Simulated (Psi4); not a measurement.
# CCl3F (trichlorofluoromethane) at M06-L/6-31G(d) (spherical functions)

Aim: the vertical singlet–triplet gap of CCl3F (trichlorofluoromethane) at M06-L/6-31G* (spherical functions), from 2 runs. 

The results are computed with Psi4 1.11.

**The experiment to reproduce.**

From NIST CCCBDB, for the gas: dipole moment 0.45 D.

The results are compared with them further down.

**1. Starting point**

CCl3F: 5 atoms, total charge 0, spin state singlet. As SMILES, `FC(Cl)(Cl)Cl`. The coordinates come from a PBE0-D4/def2-TZVP relaxation.

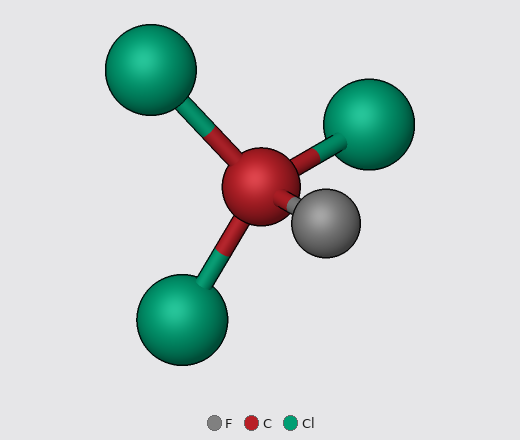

The structure, seen from a chosen angle (fluorine grey, carbon red, chlorine teal).

**2. Energy and forces at M06-L/6-31G(d) (spherical functions)**

calc.inp

```
memory 2.2 GB

molecule {
  0 1
  F      1.72320346    -1.55095492     1.28002489
  C      0.08441407    -0.07598589     0.06272001
  Cl    -2.61634472     0.29783973     1.96718600
  Cl    -0.71803924    -1.53914413    -2.81410456
  Cl     1.52674753     2.86824521    -0.49584524
  units bohr
  symmetry c1
}

set {
  basis 6-31G*
  reference rks
  puream true
  e_convergence 1e-09
  d_convergence 1e-08
  scf_type pk
  dft_radial_points 99
  dft_spherical_points 590
}

e, wfn = gradient("m06-l", return_wfn=True)
oeprop(wfn, "DIPOLE", "MAYER_INDICES", "MULLIKEN_CHARGES")
print_variables()
```

The run is started by

```
$ psi4 calc.inp calc.out -n 1
```

calc.out:

```text
[...]
  Running in c1 symmetry.
[...]
  Nuclear repulsion =  368.460948696479875
[...]
  Multiplicity = 1
[...]
  Nalpha       = 33
  Nbeta        = 33
[...]
    Number of basis functions: 82
[...]
   @RKS iter   1: -1518.38744075348563    1.08104e-01   3.68065e-03 DIIS/ADIIS
[...]
   @RKS iter  11: -1518.42576077688273   -1.36424e-12   5.69663e-10 DIIS
[...]
    Orbital Energies [Eh]
    ---------------------
    Doubly Occupied:
       1A   -101.206540     2A   -101.206532     3A   -101.206505
       4A    -24.576867     5A    -10.327559     6A     -9.441355
       7A     -9.441349     8A     -9.441327     9A     -7.152443
      10A     -7.152425    11A     -7.152420    12A     -7.139616
      13A     -7.139609    14A     -7.139603    15A     -7.139563
      16A     -7.139555    17A     -7.139552    18A     -1.270434
      19A     -0.921835    20A     -0.831329    21A     -0.831322
      22A     -0.637882    23A     -0.534128    24A     -0.514283
      25A     -0.514282    26A     -0.398700    27A     -0.398696
      28A     -0.348668    29A     -0.338695    30A     -0.338692
      31A     -0.309378    32A     -0.309373    33A     -0.295965
[...]
  @RKS Final Energy: -1518.42576077688273
   => Energetics <=
    Nuclear Repulsion Energy =            368.4609486964798748
    One-Electron Energy =               -2830.4510413329735457
    Two-Electron Energy =                1044.2508656135576075
    DFT Exchange-Correlation Energy =    -100.6865337539467760
    Empirical Dispersion Energy =           0.0000000000000000
    VV10 Nonlocal Energy =                  0.0000000000000000
    Total Energy =                      -1518.4257607768827256
[...]
  -Total Gradient:
     Atom            X                  Y                   Z
    ------   -----------------  -----------------  -----------------
       1       -0.002123626796     0.001894759344    -0.001529987866
       2       -0.000844622418     0.000756398937    -0.000620498506
       3        0.006187306512    -0.000275823403    -0.005500935429
       4        0.001308670648     0.004476880145     0.006862482995
       5       -0.004532490921    -0.006914033141     0.000886103463
[...]
 Multipole Moments:
 ------------------------------------------------------------------------------------
     Multipole            Electronic (a.u.)      Nuclear  (a.u.)        Total (a.u.)
 ------------------------------------------------------------------------------------
 L = 1.  Multiply by 2.5417464519 to convert [e a0] to [Debye]
 Dipole X            :          0.3604380           -0.4077951           -0.0473571
 Dipole Y            :         -0.3244162            0.3670308            0.0426145
 Dipole Z            :          0.2678022           -0.3029148           -0.0351126
 Magnitude           :                                                    0.0727433
[...]
  Mulliken Charges: (a.u.)
   Center  Symbol    Alpha    Beta     Spin     Total
       1     F     4.62798  4.62798  0.00000 -0.25597
       2     C     2.96181  2.96181  0.00000  0.07637
       3    CL     8.47007  8.47007  0.00000  0.05987
       4    CL     8.47007  8.47007  0.00000  0.05986
       5    CL     8.47007  8.47007  0.00000  0.05987
   Total alpha = 33.00000, Total beta = 33.00000, Total charge =  0.00000
  Mayer Bond Indices:
[...]
```

Run time: 56 s. Hardware: 1 thread of Intel Xeon at 2.50GHz (Skylake/Cascade Lake), shared host; peak memory 0.93 GiB.

**3. The triplet at the same level**

ccl3f.xyz

```xyz
5
CCl3F
F      0.911880    -0.820730     0.677360
C      0.044670    -0.040210     0.033190
Cl    -1.384510     0.157610     1.040990
Cl    -0.379970    -0.814480    -1.489160
Cl     0.807920     1.517810    -0.262390
```

run.py

```python
import psi4

psi4.set_memory(2200000000)
psi4.set_num_threads(1)
psi4.core.set_output_file('ccl3f.out', False)

with open('ccl3f.xyz') as f:
    atoms = ''.join(f.readlines()[2:])
geom = psi4.geometry('0 3\n' + atoms + 'symmetry c1\nno_reorient\nno_com')

psi4.set_options({
    'basis': '6-31G*',
    'reference': 'uks',
    'puream': True,
    'e_convergence': 1e-09,
    'd_convergence': 1e-08,
    'scf_type': 'pk',
    'dft_radial_points': 99,
    'dft_spherical_points': 590,
    'maxiter': 100,
})

result, w = psi4.gradient("m06-l", return_wfn=True)
psi4.oeprop(w, "LOWDIN_CHARGES", "MAYER_INDICES", "WIBERG_LOWDIN_INDICES", title="M06-L")
print('gradient / Eh bohr^-1')
print(result.np.round(6))
print(f'energy = {w.energy():.10f} Eh')
for k, v in sorted(psi4.core.scalar_variables().items()):
    print(f'{k:45s} {v:18.10f}')
```

The run is started by

```
$ python run.py
```

ccl3f.out:

```text
[...]
  Running in c1 symmetry.
[...]
  Nuclear repulsion =  368.460948749158433
[...]
  Multiplicity = 3
[...]
  Nalpha       = 34
  Nbeta        = 32
[...]
    Number of basis functions: 82
[...]
   @UKS iter   1: -1518.18311172519702    3.12433e-01   3.35130e-03 ADIIS/DIIS
[...]
   @UKS iter  15: -1518.21620608034709   -6.82121e-13   8.48895e-09 DIIS
[...]
   @S^2 Observed:                2.002832300E+00
[...]
    Orbital Energies [Eh]
    ---------------------
    Alpha Occupied:
       1A   -101.225448     2A   -101.225445     3A   -101.225416
       4A    -24.567825     5A    -10.250085     6A     -9.456712
       7A     -9.456709     8A     -9.456686     9A     -7.164455
      10A     -7.164439    11A     -7.164436    12A     -7.163107
      13A     -7.163103    14A     -7.163102    15A     -7.154481
      16A     -7.154477    17A     -7.154472    18A     -1.262310
      19A     -0.927226    20A     -0.847948    21A     -0.847945
      22A     -0.639618    23A     -0.530772    24A     -0.515409
      25A     -0.515407    26A     -0.401456    27A     -0.401453
      28A     -0.361599    29A     -0.361597    30A     -0.358970
      31A     -0.327843    32A     -0.322552    33A     -0.322549
      34A     -0.089066
[...]
  @UKS Final Energy: -1518.21620608034709
   => Energetics <=
    Nuclear Repulsion Energy =            368.4609487491584332
    One-Electron Energy =               -2830.0082433111306273
    Two-Electron Energy =                1044.0145544151694139
    DFT Exchange-Correlation Energy =    -100.6834659335443405
    Empirical Dispersion Energy =           0.0000000000000000
    VV10 Nonlocal Energy =                  0.0000000000000000
    Total Energy =                      -1518.2162060803470922
[...]
 Multipole Moments:
 ------------------------------------------------------------------------------------
     Multipole            Electronic (a.u.)      Nuclear  (a.u.)        Total (a.u.)
 ------------------------------------------------------------------------------------
 L = 1.  Multiply by 2.5417464519 to convert [e a0] to [Debye]
 Dipole X            :         14.6979683          -14.7145037           -0.0165354
 Dipole Y            :        -13.2285224           13.2434841            0.0149617
 Dipole Z            :         10.9181143          -10.9304405           -0.0123262
 Magnitude           :                                                    0.0254795
[...]
  -Total Gradient:
     Atom            X                  Y                   Z
    ------   -----------------  -----------------  -----------------
       1       -0.005329827964     0.004778376525    -0.003911018630
       2       -0.032745607165     0.029466957078    -0.024318396711
       3        0.058736465191    -0.005846456529    -0.045803599088
       4        0.015354678857     0.036181029828     0.063574291075
       5       -0.036032673831    -0.064638155269     0.010559657979
[...]
```

Standard output:

```text
gradient / Eh bohr^-1
[[-0.00533   0.004778 -0.003911]
 [-0.032746  0.029467 -0.024318]
 [ 0.058736 -0.005846 -0.045804]
 [ 0.015355  0.036181  0.063574]
 [-0.036033 -0.064638  0.01056 ]]
energy = -1518.2162060803 Eh
CURRENT ENERGY                                  -1518.2162060803
CURRENT REFERENCE ENERGY                        -1518.2162060803
DD SOLVATION ENERGY                                 0.0000000000
DFT FUNCTIONAL TOTAL ENERGY                     -1518.2162060803
DFT TOTAL ENERGY                                -1518.2162060803
DFT VV10 ENERGY                                     0.0000000000
DFT XC ENERGY                                    -100.6834659335
GRID ELECTRONS ALPHA                               34.0000000707
GRID ELECTRONS BETA                                32.0000000672
GRID ELECTRONS TOTAL                               66.0000001379
NUCLEAR REPULSION ENERGY                          368.4609487492
ONE-ELECTRON ENERGY                             -2830.0082433111
PCM POLARIZATION ENERGY                             0.0000000000
PE ENERGY                                           0.0000000000
SCF ITERATION ENERGY                            -1518.2162060803
SCF ITERATIONS                                     15.0000000000
SCF TOTAL ENERGY                                -1518.2162060803
TWO-ELECTRON ENERGY                              1044.0145544152
XC GRID RADIAL POINTS                              99.0000000000
XC GRID SPHERICAL POINTS                          590.0000000000
XC GRID TOTAL POINTS                           266456.0000000000
```

It took 87 s on 1 thread of Intel Xeon at 2.50GHz (Skylake/Cascade Lake), shared host; peak memory 0.93 GiB.

**4. Summary of results**

Level: M06-L/6-31G* (spherical functions).

```
                                        quantity           value
                           singlet: total energy  -1518.42576 Eh
                          singlet: dipole moment          0.18 D
                            singlet: HOMO energy        -8.05 eV
                            singlet: LUMO energy        -2.15 eV
                          singlet: HOMO–LUMO gap         5.90 eV
               singlet: largest force on an atom      0.428 eV/Å
                           triplet: total energy  -1518.21621 Eh
                          triplet: dipole moment          0.06 D
     triplet: HOMO energy (highest over α and β)        -2.42 eV
                                   triplet: ⟨S²⟩           2.003
               triplet: largest force on an atom      3.844 eV/Å
vertical energy of the triplet above the singlet        5.702 eV
```

**Reading.** At this shape the triplet lies 5.70 eV (550 kJ/mol) above the singlet. The largest force (singlet) is 0.43 eV/Å: the shape isn't a stationary point for this species at this level. At M06-L/6-31G*: The measured dipole moment is 0.45 D (NIST CCCBDB); the computed value is 0.27 D (59 %) too low.
